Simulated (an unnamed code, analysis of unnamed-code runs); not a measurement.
# Tl_Na in NaCl (Fm-3m): configuration coordinates and capture (+1/0), part 3 of 3

How strongly does a change of charge at Tl_Na couple to the lattice of NaCl (Fm-3m)? We take a cell of 64 host atoms with 1 Na taken out and 1 Tl put in, with the states relaxed beforehand.

unnamed code; plane-wave PAW DFT, PBEsol; two charge states of a defect supercell on the line between their minima, with what follows for optical transitions and capture.

So far. Step 7 (The coupling): The largest couplings of the defect level to single states of the window: c1 (+4.00 eV) 0.028, c3 (+4.97 eV) 0.0013, c4 (+4.97 eV) 0.0012, c2 (+4.97 eV) 9.4e-4, c8 (+5.93 eV) 2.5e-4. Step 8 (Masses of the carriers): Second differences of the edge levels at 0.03 Å⁻¹, averaged as inverse masses over directions and degenerate bands, give 0.39 mₑ for electrons and 1.24 mₑ for holes (no spin–orbit coupling). They enter the Sommerfeld factor and the thermal velocity alone.

### 11. Vibrational modes, charge 0

Level of this step: plane-wave PAW DFT, PBEsol; finite-displacement force constants among the atoms nearest to a defect, the others at rest (unnamed code).

Displacing only the atoms next to the defect is far cheaper than the whole cell and serves for modes that stay there; each atom costs up to six self-consistent solves.

The 14 atoms nearest to the defect's starting centre are displaced in turn, the others stay at rest.

The choice cuts a shell of neighbours at 3.99 Å, so modes on the outermost atoms depend on the cut, which can also split degenerate modes.

The input phon.q0/input.yaml has the atoms of cc1.q0.l0/input.yaml; these sections differ:

```yaml
output: {}
checkpoint:
  read: "../q0.relax_smeared.run"
  write: "../phon.q0.run"
  compress: false
  write_wavefunctions: false
  write_every: 100000
phonons:
  supercell: [1, 1, 1]
  displaced_sites: [11, 18, 26, 27, 30, 33, 41, 43, 45, 52, 56, 60, 61, 62]
```

Run with:

```console
$ dft run input.yaml --threads 4 --pin off --max-ram 14131MiB --backend cpu --events-out ev --progress --plain --runs-dir out
```

Numbers of over 12 decimals in the logs are rounded to 6 here.

The log of the run:

```text
[...]
Crystal: 64 atoms, lattice volume = 1404.928 Å³
Basis set: ecut = 420 eV, 27609 PW (Γ), exchange–correlation on 150×150×150 points (8 copies of the dense FFT grid, shifted against one another)
Bands: 322, of which v1, the nominal top of the filled ones, is band 258 counted from 1 (257 counted from 0)
Symmetry: 1 space group operations
k-points: 1
[...]
SCF iter   5: F=-91106.770385 eV  HF=-91106.770385 eV  |F-HF|=1.46e-11  |Δ(HF+E_count)|=  4.37e-11  Δρ=3.39e-8  dr2=1.04e-11  ethr=1.00e-12  ⟨swp⟩=3.0  Hψ=842  notcnv=0
SCF 1 converged in 5 iterations: F = -91106.770385 eV  dr2 = 1.04e-11
[...]
SCF 2 converged in 7 iterations: F = -91106.770371 eV  dr2 = 3.76e-12
[...]
SCF 3 converged in 13 iterations: F = -91106.770373 eV  dr2 = 5.08e-13
[...]
SCF 4 converged in 8 iterations: F = -91106.770379 eV  dr2 = 1.23e-12
[...]
SCF 5 converged in 13 iterations: F = -91106.770379 eV  dr2 = 3.63e-13
[...]
SCF 6 converged in 8 iterations: F = -91106.770380 eV  dr2 = 1.18e-12
[...]
SCF 7 converged in 13 iterations: F = -91106.770378 eV  dr2 = 4.91e-13
[...]
eigensolver tolerance schedule calibrated: the retry pair's looser diagonalisation under-reported the residual by θ = 0.67 (0.11/decade); [...]
[...]
atom  53  Cl     0.00044747    -0.00015901    -0.00035189
  [... 3 atoms left out ...]
  atom  57  Tl    -0.00022334    -0.00018612     0.00067087
  [... 3 atoms left out ...]
  atom  61  Cl    -0.00014375     0.00016160     0.00073242
  atom  62  Cl     0.00027567     0.00019706     0.00028757
  atom  63  Cl     0.00074921     0.00027785     0.00027388
  [... 1 atom left out ...]
  max |Σ_I F_I| component: 8.30e-6 eV/Å
--- Band table (eV) ---
[...]
--- Phonons: 84 displaced members + reference (amplitude 0.0025 Å, Σ member SCF iterations 874) ---
  symmetry images taken by strict's conditions (phonons.symmetry_images: auto; settled by no image being taken that strict refuses)
  force constants formed among 14 of 64 sites (Na 11, Na 18, Na 26, Na 27, Cl 30, Na 33, Na 41, Na 43, Cl 45, Cl 52, Tl 56, Cl 60, Cl 61, Cl 62); the other 50 at rest. The modes move the named sites alone.
  the frequencies, the zero-point energy and the sums are of the block with the acoustic sum rule laid on its rows. Row sums over every site: 1.5e-3 eV/Å² at the most
  transpose residual: 4.3e-5 eV/Å²
  largest component of a force at the reference: 7.5e-4 eV/Å on a named site, 7.3e-4 eV/Å on a site at rest
  frequencies among the named sites at Γ of the cell (cm⁻¹): 53.29 53.75 54.05 99.46 101.75 102.35 106.60 111.27 112.09 115.40 116.06 116.79 121.98 125.38 127.49 143.85 143.98 150.60 153.35 153.42 156.24 156.52 157.90 158.74 158.81 158.82 158.91 159.03 160.83 [...]
  unstable modes among the named sites: 0
  frequencies as built, with no sum rule (cm⁻¹): 53.29 53.75 54.05 99.48 101.78 102.38 106.62 111.30 112.12 115.43 116.08 116.81 122.01 125.40 127.51 143.79 143.91 150.61 153.31 153.43 156.25 156.54 157.92 158.75 158.81 158.83 158.92 159.02 160.84 163.11 [...]
  zero-point energy: 0.372677 eV/cell   skipped modes (ω ≤ 0): 0
  not written: the harmonic force-constant file, the file of eigenvectors (these modes' are written with the force constants), the density of states and the dispersion, which are of every site
[key lines of the parts left out:]
SCF converged after 5 iterations
Free energy (F): -91106.770385 eV
Fermi energy:    4.548364 eV
```

Run time: 16 min. Hardware: 4 threads of Arm Neoverse V1, shared host; peak memory 1.7 GiB.

Frequencies (cm⁻¹): 53, 54, 54, 99, 102, 102, 107, 111, 112, 115, 116, 117, 122, 125, 127, 144, 144, 151, 153, 153, 156, 157, 158, 159, 159, 159, 159, 159, 161, 163, 164, 165, 167, 168, 170, 179, 180, 181, 183, 195, 197, 211.

### 12. Line shape with phonon sidebands

One effective mode gives only a mean. Projecting the change of structure on the computed modes gives a Huang–Rhys factor for each, and their generating function the shape of the band.

The input, cc1.sidebands.yaml:

```yaml
coupling:
  runs:
    modes: phon.q0.run
    ground: q0.relax_smeared.run
    excited: qp1_M1.relax_smeared.run
zero_phonon_energy: "3.978 eV"
zero_phonon_broadening: "7 meV"
mode_broadening: "6 meV"
energy_range: ["2.32 eV", "5.64 eV"]
energy_step: "7 meV"
temperatures: [77, 300]
```

Run with:

```console
$ dft sum-sidebands cc1.sidebands.yaml
```

The log of the run:

```text
Huang–Rhys factor  22.6187
relaxation energy  0.5905 eV
geometry change    2.8885 √u Å, Huang–Rhys factor 22.5801 from it alone, 1.33e-1 of its square left out
force change       0.0009 eV/(√u Å), Huang–Rhys factor 0.0001 from it alone, 6.95e-1 of its square left out
ground notices     check_enabled, cutoff_auto_derived, mixing_algorithm_auto_resolved, n_bands_auto_derived, relaxation_start_displaced, relaxation_steps_stop_looser
excited notices    check_enabled, cutoff_auto_derived, end_state_compared, mixing_algorithm_auto_resolved, n_bands_auto_derived, relaxation_start_displaced, relaxation_steps_stop_looser
note: q0.relax_smeared.run: the other state has another charge; in a polar crystal, type polar_host for the relaxation beyond the cell

   mode (eV)       factor
     0.00661    5.8767e-5
     0.00666    3.6569e-4
     0.00670    3.1024e-3
     0.01233    2.0101e-6
     0.01262    2.3095e-7
     0.01269    1.9153e-5
     0.01322    7.1515e-4
     0.01380    1.4380e-8
[...]
0.02271    1.1240e-1
     0.02420    4.3965e-2
     0.02442    8.6781e-8
     0.02614     2.2425e1

T = 77.0 K, Debye–Waller factor 6.0563e-11, zero-phonon share of the emission 9.7646e-11
 photon (eV)    emission (1/eV)  absorption (1/eV)
     2.32000          6.5673e-4          2.2605e-4
     2.32700          6.7195e-4          2.2816e-4
     2.33400          6.8757e-4          2.3030e-4
     2.34100          7.0361e-4          2.3246e-4
     2.34800          7.2008e-4          2.3464e-4
     2.35500          7.3699e-4          2.3685e-4
     2.36200          7.5437e-4          2.3908e-4
     2.36900          7.7222e-4          2.4133e-4
[...]
T = 300.0 K, Debye–Waller factor 8.0617e-22, zero-phonon share of the emission 1.2938e-21
 photon (eV)    emission (1/eV)  absorption (1/eV)
[...]
5.61700          2.0690e-3          2.7899e-3
     5.62400          2.0635e-3          2.7511e-3
     5.63100          2.0580e-3          2.7134e-3
     5.63800          2.0526e-3          2.6765e-3
```

Run time: 0.76 s. Hardware: 4 threads.

Huang–Rhys factor 22.62, relaxation energy 0.591 eV.

Read off the spectra:

```
T (K)  Debye-Waller factor  zero-phonon share of emission  emission peak (eV)  emission mean (eV)  emission width at half height (eV)  absorption peak (eV)  absorption width at half height (eV)
   77              6.1e-11                        9.8e-11                3.42                3.41                               0.301                  4.56                                 0.308
  300              8.1e-22                        1.3e-21                3.43                3.43                               0.427                  4.57                                 0.434
```

The zero-phonon share of the emitted photons exceeds the Debye–Waller factor because emission is weighted by the cube of the photon energy.

Modes that hold over 1 % of the sum:

| mode (meV) | partial Huang–Rhys factor |
| --- | --- |
| 26.1 | 22.425 |

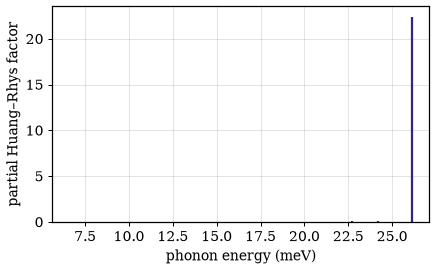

Partial Huang–Rhys factors of the modes.

Table of emission by photon energy:

```
photon energy (eV)  77 K (eV⁻¹)  300 K (eV⁻¹)
              2.50      0.00122       0.00137
              2.75      0.00358       0.00902
              3.00       0.0556         0.187
              3.25         1.42          1.37
              3.50         2.41          1.94
              3.75       0.0824         0.449
              4.00       0.0113        0.0267
              4.25      0.00632       0.00700
              4.50      0.00438       0.00459
              4.75      0.00339       0.00348
              5.00      0.00280       0.00285
              5.25      0.00242       0.00244
              5.50      0.00215       0.00217
```

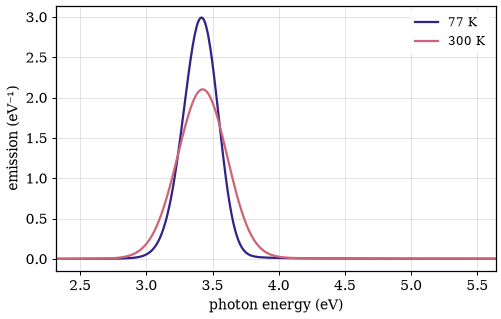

Emission against photon energy.

Table of absorption by photon energy; read off at these points:

```
photon energy (eV)  77 K (eV⁻¹)  300 K (eV⁻¹)
              2.40       2.5e-4        2.5e-4
              2.60       3.3e-4        3.4e-4
              2.80       4.4e-4        4.5e-4
              3.00       6.1e-4        6.2e-4
              3.20       8.6e-4        8.8e-4
              3.40      0.00126       0.00132
              3.60      0.00198       0.00213
              3.80      0.00344       0.00418
              4.00      0.00724        0.0242
              4.20       0.0501         0.289
              4.40         1.35          1.38
              4.56         2.94          2.08
              4.57         2.93          2.08
              4.60         2.81          2.05
              4.80        0.692          1.01
              5.00       0.0469         0.189
              5.20      0.00786        0.0206
              5.40      0.00415       0.00498
              5.60      0.00271       0.00289
```

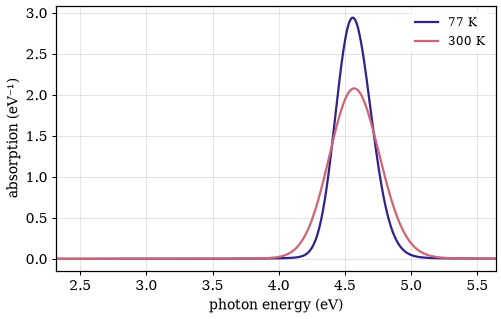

Absorption against photon energy.

The width given to each mode stands in for the continuum of phonons. With 10.0 meV in place of 6.0, the emission peak at 77 K goes from 3.419 to 3.419 eV; the factors don't depend on it. The printed width spans the outermost points at half height, so it can jump when a separate sideband passes that height.

### 13. Outcome

| Property | Result |
| --- | --- |
| level (plus 1/0) above the valence top | 1.04 eV |
| ΔQ | 2.89 amu½ Å |
| relaxation energy of charge plus 1 | 0.56 eV |
| relaxation energy of charge 0 | 0.68 eV |
| effective phonon of charge 0 | 26 meV |
| Huang–Rhys factor of charge 0 | 25.6 |
| vertical level, plus 1 to 0 | 2.08 eV above the valence top |
| vertical level, 0 to plus 1 | 0.10 eV above the valence top |
| coupling to the filled band states v2 v3 v4 | 2.9e-5 eV amu⁻½ Å⁻¹ |
| coupling to the empty band states c1 | 0.028 eV amu⁻½ Å⁻¹ |
| Huang–Rhys factor from the modes | 22.62 |
| zero-phonon share of the emission at 77 K | 9.8e-11 |
| emission peak at 300 K | 3.43 eV |

**Reading.** A change of charge +1/0 moves the atoms by ΔQ = 2.89 amu½ Å and the cell's lattice takes up 0.56 eV (charge +1) and 0.68 eV (charge 0). From the lower to the upper state's minimum the largest moves are about 0.18 Å, by 6 Cl atoms, 3.0 Å from the defect's centre. One parabola misses the points of the upper curve by much, through anharmonicity or a point on another state, so phonon energy and S are rough. From the cell's curves alone, an electron falling from the conduction bottom emits at 3.30 eV, and lifting it back takes 4.54 eV. For +1 to 0, the corrected one-particle levels (1.00 and 3.16 eV) miss the vertical level from total energies (2.08 eV) by up to 1.08 eV; PBEsol's curvature in the occupation and the error of the finite-size corrections both go into that miss. With the corrections the emission is 2.94 eV, not 3.30: the difference comes from what the ions beyond the cell would take up later and the corrections and alignments at the two structures. The command's parabolas miss the computed points by half a phonon quantum or more, or take in starred points, so crossing and rate of the electron are rough. Capture of an electron releases 3.98 eV, and the run prints C = at most 1.0e-29 cm³/s at 300 K. It leaves out the ions beyond the cell, which in this polar host take up energy too and can raise a small rate by many orders of magnitude, so no verdict rests on it. Along this line the defect level barely couples to the filled band states taken, so the printed hole coefficient (4.0e-18 cm³/s at 300 K) isn't taken as a result: other states of the band, or modes off this line, can couple more. Mode by mode, S = 22.62, with the largest part (22.42) on the mode at 26 meV; the zero-phonon line holds 9.8e-11 of the emission at 77 K and 1.3e-21 at 300 K. Only the displaced atoms' modes count, so soft and long-range modes are missing, and the held neighbours change those that count, so S and the zero-phonon share are rough. The log puts 13 % of the squared change of structure outside these modes. The line gave 25.61 with one mode for all atoms of the cell. One coordinate stands for all modes. Where the curves cross high up or not at all, a rate falls steeply with the energy released, so the functional's gap error can move it by orders of magnitude. Ions beyond the cell can't answer the change of charge, so relaxation energies and S on the line, which come from uncorrected cell energies, are too small in ionic hosts, in small cells by a factor that can pass two. The runs told in this session's steps took 27 min of wall time together, on 4 threads. What this leaves open: sampling at the zone centre alone can move energies of charged and open-shell states by tenths of an eV or more in cells of this size; PBEsol makes the gap too small and tends to spread out bound carriers; spin–orbit coupling, which can matter with heavy atoms, is left out.

[Logs are printed without paths, hosts, clocks, repeated set-up lines and the standing remarks that a program may print on its own settings, such as how far it seeks lower states.]

[Hosts, paths, dates, database ids (printed as entryN), source tags and the programs' standing remarks are cut or masked in the printed files.]

[For some hosts the program warned that the k-mesh of the response run may be too coarse for force constants and the static dielectric constant; such warnings are not shown here.]
